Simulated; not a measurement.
# Electron bands of ZrB₂, by element

ZrB₂ (space group P6/mmm, No. 191), a = 3.170 Å and c = 3.533 Å. Calculated with the LDA functional (a plane-wave cutoff of 420 eV and 12 × 12 × 10 k-points). The size of the dots shows how much of each state lies on each element, as shares of the weight projected on atoms.

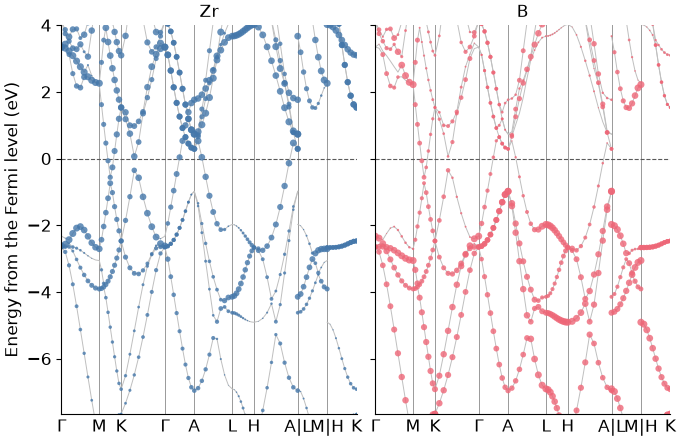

Within 0.3 eV of the Fermi level the states on these lines have 75 % of their weight on Zr and 25 % on B.

Run time: 3.5 s on 4 threads of Arm Neoverse V2, shared host (SCF, bands and DOS, LDA, ZrB2, 3 atoms, k-mesh 12×12×10, cutoff 420 eV, dense mesh 24×24×18).
